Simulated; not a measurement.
**TiW$_{5}$C$_{6}$: single-point calculation (part 1 of 2)**

System: TiW$_{5}$C$_{6}$ (P-3m1, 12 atoms in the cell).
Method: DFT PBE, scalar-relativistic, plane waves, PAW, spin-polarised.

The structure was made by a generator, so it may or may not be a known phase. Figures and captions count atoms from 1; the log counts them from 0 in places.

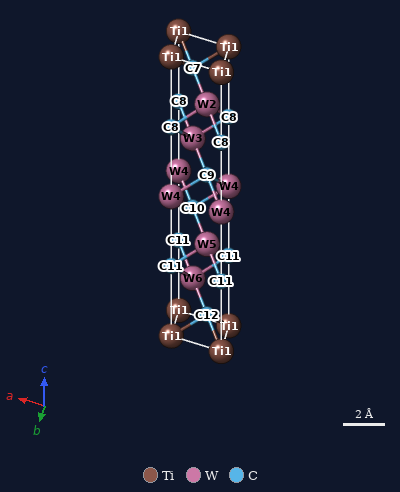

**Figure 1.** The structure (ball-and-stick view of the cell of the calculation, seen at an oblique angle; atoms are numbered from 1 in the order of the input). Near neighbours in the crystal (not all of them lie inside the picture): Ti has 6 C at 2.18 Å; W has 6 C at 2.17 to 2.22 Å; C has 3 Ti at 2.18 Å and 3 W at 2.17 Å; C has 6 W at 2.18 to 2.22 Å.

**Summary**

```tsv
quantity	value
outcome	converged
space group (tolerance 0.01 Å)	P-3m1 (164)
electrons treated	106
free energy	−55928.5168 eV
Fermi energy	20.695 eV
gap on the k-point mesh	none (metallic)
net moment of the cell	0.00 μB
integrated absolute moment	0.00 μB
pressure	−0.18 GPa
largest force (length of the vector)	0.003 eV/Å
hardware	1 thread of Arm Neoverse V2, 24 GiB of memory available, shared host
wall time	18 s
peak memory	0.47 GiB
```

The program warns: some starting moments were not kept. Spin–orbit coupling is left out, which matters for W.

**Input file**
```yaml
crystal:
  lattice:
    - [3.0898912703, 0.0, 0.0]
    - [-1.5449456351, 2.675924335, 0.0]
    - [0.0, 0.0, 15.1705008191]
  atoms:
    - { symbol: Ti, position: [0.0, 0.0, 0.0], spin: 1.0 }
    - { symbol: W, position: [0.3333333333, 0.6666666667, 0.8359845931] }
    - { symbol: W, position: [0.6666666667, 0.3333333333, 0.664885075] }
    - { symbol: W, position: [0.0, 0.0, 0.5] }
    - { symbol: W, position: [0.3333333333, 0.6666666667, 0.335114925] }
    - { symbol: W, position: [0.6666666667, 0.3333333333, 0.1640154069] }
    - { symbol: C, position: [0.6666666667, 0.3333333333, 0.917189405] }
    - { symbol: C, position: [0.0, 0.0, 0.7488221764] }
    - { symbol: C, position: [0.3333333333, 0.6666666667, 0.5826255628] }
    - { symbol: C, position: [0.6666666667, 0.3333333333, 0.4173744372] }
    - { symbol: C, position: [0.0, 0.0, 0.2511778236] }
    - { symbol: C, position: [0.3333333333, 0.6666666667, 0.082810595] }
basis:
  ecutwfc: 420
kpoints:
  mp_grid: { grid: [6, 6, 1] }
hamiltonian:
  xc: pbe
scf:
  occupations: { method: gaussian, width: 0.1 }
  lower_state_search: "off"
output:
  forces: true
  stress: true
  eigenvalues: true
  populations: true
magnetization:
  spin_polarized: true
```

Command:
```bash
dft run input.yaml --threads 1 --pin off --max-ram 2560MiB --backend cpu --events-out ev --progress --plain --runs-dir out
```

**The program's output**
```
Engine: dft, aarch64-unknown-linux-gnu
Pseudopotentials: kind: paw
Pseudopotential: Ti, paw, valence charge 12, recommended cutoff 420 eV (normal), Ti.paw
Pseudopotential: W, paw, valence charge 14, recommended cutoff 420 eV (normal), W.paw
Pseudopotential: C, paw, valence charge 4, recommended cutoff 420 eV (normal), C.paw
Functional definition: PBE
  parameter kappa = 0.804
  parameter beta = 0.06672455060314922
  exchange = pbe_x(kappa = kappa, mu = beta*pi^2/3)
  correlation = pbe_c(beta = beta)
Crystal: 12 atoms, lattice volume = 125.434 Å³
Basis set: ecut = 420 eV, 2427 PW (Γ), exchange–correlation on 48×48×216 points (8 copies of the dense FFT grid, shifted against one another)
Bands: 66, of which v1, the nominal top of the filled ones, is band 53 counted from 1 (52 counted from 0)
Symmetry: 12 space group operations
Space group: P-3m1 (ITA 164), of the structure as read, at distance tolerance 5.0e-5 Å
Magnetic group: BNS 164.85 (UNI 1315), of the structure as read, at distance tolerance 5.0e-5 Å
k-points: 7 of 36
Non-local potential: Ti, projectors of the file, l = 0: 3, l = 1: 2, l = 2: 3, l = 3: 1
Non-local potential: W, projectors of the file, l = 0: 3, l = 1: 2, l = 2: 2, l = 3: 1
Non-local potential: C, projectors of the file, l = 0: 2, l = 1: 2, l = 2: 1
PAW form: soft (Blöchl's): semilocal exchange-correlation on the pseudo side does not see the compensation charge
PAW one-centre angular grid: Ti, 590 points (default); XC on 64 Gauss nodes
PAW one-centre angular grid: W, 590 points (default); XC on 64 Gauss nodes
PAW one-centre angular grid: C, 110 points (default); XC on 64 Gauss nodes
Initial density: superposition of atomic densities (chi_scale 0.1, normalization cell, long waves of neutral atoms (reshape's long-wave potential 4.61 eV rms, cloud 2.36 Å wide))
Starting moments: Σ|m| = 1 μB on 1 of 12 sites
Initial wavefunctions: pseudopotential atomic-orbital guess
Functional: x = pbe(κ = 0.804, μ = 0.2195149727645171), c = pbe(β = 0.06672455060314922)
SCF iter   1: F=—  HF=-55950.500973 eV  |F-HF|=—  |Δ(HF+E_count)|=         —  Δρ=1.40e-1 (↑1.25e-1 ↓1.40e-1)  dr2=5.05e2  dr2_m=1.32e-1  M=0.513 μB ∫|m|=0.623 μB  β_m=0.30  ethr=3.10e-3  ⟨swp⟩=5.2  Hψ=3481  notcnv=0
preconditioner: auto → Kerker (q_TF=auto, 2.653 Å⁻¹)  [metal: Δε(μ)=0.057 eV  Ē_g=8.864 eV  σ=0.100 eV  W_gap=0.31  n_scr=42 (ndim 8)  ℏωp=25.3 eV  f_vac=0.000  D(μ)=6.57/eV (n_scr^D=68)]
spin=Collinear: Kerker preconditioning applied to the charge; magnetization (m = ρ↑ − ρ↓) channel mixes plain (no charge-response kernel on spin).
SCF iter   2: F=—  HF=-55934.390192 eV  |F-HF|=—  |Δ(HF+E_count)|=    1.61e1  Δρ=7.09e-2 (↑7.09e-2 ↓5.15e-2)  dr2=2.74e1  dr2_m=3.90e-1  M=0.162 μB ∫|m|=0.210 μB  β_m=0.30  ethr=3.10e-3  ⟨swp⟩=3.9  Hψ=1958  notcnv=0  defer=82
SCF iter   3: F=—  HF=-55930.043399 eV  |F-HF|=—  |Δ(HF+E_count)|=    4.35e0  Δρ=3.56e-2 (↑3.56e-2 ↓2.60e-2)  dr2=1.21e1  dr2_m=1.74e-1  M=0.152 μB ∫|m|=0.239 μB  β_m=0.30  ethr=3.10e-3  ⟨swp⟩=3.6  Hψ=1950  notcnv=0  defer=77
SCF iter   4: F=—  HF=-55928.884626 eV  |F-HF|=—  |Δ(HF+E_count)|=    1.16e0  Δρ=2.23e-2 (↑1.38e-2 ↓2.23e-2)  dr2=8.04e0  dr2_m=6.80e-2  M=0.209 μB ∫|m|=0.278 μB  β_m=0.30  ethr=3.10e-3  ⟨swp⟩=3.9  Hψ=1772  notcnv=0  defer=80
SCF iter   5: F=—  HF=-55929.033380 eV  |F-HF|=—  |Δ(HF+E_count)|=   1.49e-1  Δρ=2.81e-2 (↑2.81e-2 ↓1.34e-2)  dr2=3.00e0  dr2_m=7.50e-2  M=0.091 μB ∫|m|=0.133 μB  β_m=0.30  ethr=3.10e-3  ⟨swp⟩=3.4  Hψ=2112  notcnv=0  defer=62
SCF iter   6: F=—  HF=-55928.566578 eV  |F-HF|=—  |Δ(HF+E_count)|=   4.67e-1  Δρ=1.26e-2 (↑1.26e-2 ↓3.75e-3)  dr2=7.89e-1  dr2_m=3.51e-2  M=0.097 μB ∫|m|=0.136 μB  β_m=0.30  ethr=2.83e-3  ⟨swp⟩=3.3  Hψ=1507  notcnv=0  defer=62
SCF iter   7: F=—  HF=-55928.512786 eV  |F-HF|=—  |Δ(HF+E_count)|=   5.38e-2  Δρ=4.89e-3 (↑3.77e-3 ↓4.89e-3)  dr2=3.44e-2  dr2_m=1.73e-2  M=0.099 μB ∫|m|=0.137 μB  β_m=0.30  ethr=7.44e-4  ⟨swp⟩=2.9  Hψ=1143  notcnv=0  defer=74
SCF iter   8: F=—  HF=-55928.513130 eV  |F-HF|=—  |Δ(HF+E_count)|=   3.44e-4  Δρ=3.82e-3 (↑2.44e-3 ↓3.82e-3)  dr2=2.24e-2  dr2_m=1.05e-2  M=0.086 μB ∫|m|=0.117 μB  β_m=0.30  ethr=3.25e-5  ⟨swp⟩=2.1  Hψ=1419  notcnv=0  defer=69
Mixer restart at iter 8: flushing history
spin-set hold released at iteration 8 (site moments contracting): the magnetisation degrees of freedom join the quasi-Newton model from the next iteration; the mixer history was flushed
SCF iter   9: F=—  HF=-55928.514088 eV  |F-HF|=—  |Δ(HF+E_count)|=   9.58e-4  Δρ=2.61e-3 (↑2.25e-3 ↓2.61e-3)  dr2=5.22e-3  dr2_m=6.44e-3  M=0.074 μB ∫|m|=0.100 μB  β_m=0.65  ethr=2.11e-5  ⟨swp⟩=1.5  Hψ=886  notcnv=0  defer=69
SCF iter  10: F=—  HF=-55928.516944 eV  |F-HF|=—  |Δ(HF+E_count)|=   2.86e-3  Δρ=1.26e-3 (↑2.26e-4 ↓1.26e-3)  dr2=7.16e-3  dr2_m=4.76e-4  M=0.039 μB ∫|m|=0.053 μB  β_m=0.62  ethr=4.92e-6  ⟨swp⟩=1.9  Hψ=1126  notcnv=0  defer=69
SCF iter  11: F=—  HF=-55928.516808 eV  |F-HF|=—  |Δ(HF+E_count)|=   1.36e-4  Δρ=2.19e-4 (↑2.19e-4 ↓1.58e-4)  dr2=1.59e-4  dr2_m=2.82e-5  M=0.024 μB ∫|m|=0.031 μB  β_m=0.65  ethr=4.92e-6  ⟨swp⟩=2.0  Hψ=1112  notcnv=0  defer=69
SCF iter  12: F=—  HF=-55928.516831 eV  |F-HF|=—  |Δ(HF+E_count)|=   2.34e-5  Δρ=1.11e-4 (↑8.91e-5 ↓1.11e-4)  dr2=7.78e-5  dr2_m=8.99e-6  M=0.018 μB ∫|m|=0.023 μB  β_m=0.78  ethr=1.50e-7  ⟨swp⟩=2.0  Hψ=1249  notcnv=0  defer=69
SCF iter  13: F=—  HF=-55928.516845 eV  |F-HF|=—  |Δ(HF+E_count)|=   1.44e-5  Δρ=4.82e-5 (↑4.71e-5 ↓4.82e-5)  dr2=3.37e-5  dr2_m=1.71e-6  M=0.011 μB ∫|m|=0.013 μB  β_m=0.76  ethr=7.34e-8  ⟨swp⟩=2.0  Hψ=1155  notcnv=0  defer=68
SCF iter  14: F=—  HF=-55928.516847 eV  |F-HF|=—  |Δ(HF+E_count)|=   1.36e-6  Δρ=2.39e-5 (↑2.39e-5 ↓2.28e-5)  dr2=7.75e-7  dr2_m=5.62e-7  M=0.007 μB ∫|m|=0.007 μB  β_m=0.88  ethr=3.18e-8  ⟨swp⟩=2.0  Hψ=986  notcnv=0  defer=68
SCF iter  15: F=—  HF=-55928.516848 eV  |F-HF|=—  |Δ(HF+E_count)|=   1.12e-6  Δρ=1.29e-5 (↑1.08e-5 ↓1.29e-5)  dr2=6.25e-7  dr2_m=1.33e-7  M=0.003 μB ∫|m|=0.003 μB  β_m=0.94  ethr=7.31e-10  ⟨swp⟩=2.1  Hψ=1502  notcnv=0  defer=68
SCF iter  16: F=—  HF=-55928.516848 eV  |F-HF|=—  |Δ(HF+E_count)|=   2.87e-7  Δρ=7.43e-6 (↑7.43e-6 ↓6.97e-6)  dr2=4.04e-7  dr2_m=2.25e-8  M=0.001 μB ∫|m|=0.001 μB  β_m=0.80  ethr=5.90e-10  ⟨swp⟩=2.0  Hψ=1217  notcnv=0  defer=68
SCF iter  17: F=—  HF=-55928.516848 eV  |F-HF|=—  |Δ(HF+E_count)|=   1.23e-8  Δρ=2.84e-6 (↑2.84e-6 ↓2.46e-6)  dr2=1.12e-7  dr2_m=3.73e-9  M=0.000 μB ∫|m|=0.000 μB  β_m=0.78  ethr=3.81e-10  ⟨swp⟩=2.0  Hψ=1149  notcnv=0  defer=68
iter 18 did not close the SCF: its close was put off for a magnetic moment that had not settled (scf_convergence_deferred on its scf_iter line)
SCF iter  18: F=-55928.516848 eV  HF=-55928.516848 eV  |F-HF|=1.58e-8  |Δ(HF+E_count)|=   1.96e-9  Δρ=1.15e-6 (↑1.15e-6 ↓6.29e-7)  dr2=1.68e-8  dr2_m=5.30e-10  M=0.000 μB ∫|m|=0.000 μB  β_m=0.82  ethr=9.43e-11  ⟨swp⟩=10.7  Hψ=3213  notcnv=0
SCF iter  19: F=-55928.516848 eV  HF=-55928.516848 eV  |F-HF|=1.89e-10  |Δ(HF+E_count)|=  3.42e-10  Δρ=2.49e-7 (↑2.49e-7 ↓2.02e-7)  dr2=2.00e-10  dr2_m=4.94e-11  M=0.000 μB ∫|m|=0.000 μB  ethr=1.59e-11  ⟨swp⟩=1.6  Hψ=1974  notcnv=0
WARN: the starting moments were not kept: the SCF closed with an absolute magnetisation of 2.4e-5 μB, where they sum to 1 μB in size (1 site). That is at most 0.1 of that sum. Measured as dr2_m measures the in/out step, that magnetisation stands 3.0e-11 eV from none, at or under the dr2_threshold of 1.0e-7 eV: it is no larger than a step whose dr2_m would equal this threshold. The system may hold no moment; this SCF shows only that its start led to no more than that. To try another start: raise the starting moments (crystal.atoms[].spin, magnetization.per_species, magnetization.initial_magnetization, or on a non-collinear deck that types none of these the spinor_matrix: blocks that start its atoms; where the total moment is fixed, keep their sum and leave initial_magnetization as it is; typed ones take the place of any that the run laid by itself, positive ones on a crystal's lanthanoids without a Hubbard term where scf.initial_density.shell_occupations: [] is typed) or, if the notice of its spin-set hold's release reads "site moments contracting" or "site moments show no strong build", lengthen the hold (scf.mixing.spin_hold: { on: { confirm: 4 } }). Each may lead to a state that holds a moment. A second SCF, from the converged charge density, with the starting moments and any scf.initial_density.shell_occupations laid on it anew, would have followed, and was not run: the deck does not ask for one (magnetization.retry_lost_moments is false, the default). To let it run, set magnetization.retry_lost_moments: true and run the deck again, where that key's refused combinations let it; where memory then withholds it, that run's warning says so.
SCF 1 converged in 19 iterations: F = -55928.516848 eV  dr2 = 2.00e-10
  greatest PAW one-centre occupation: 1.000 electrons in one spin orbital (limit 2), on the W atom at site 5 (counted from 0), in its partial waves of l = 0
```

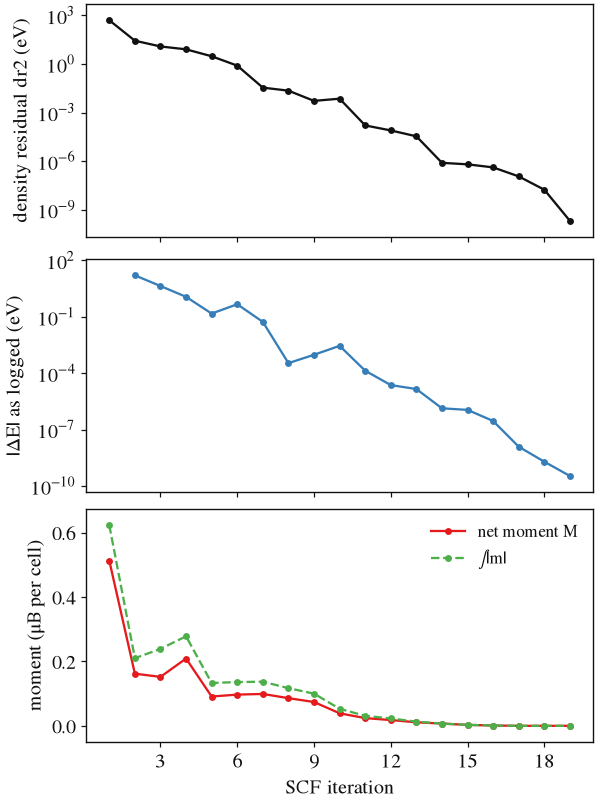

**Figure 2.** Convergence of the self-consistent field: density residual dr2, size of the energy change and magnetic moment against the SCF iteration. The residual falls almost steadily, with no more than small rises. The net moment goes from 0.5 to 0.0 μB per cell, and ∫|m| falls to zero.
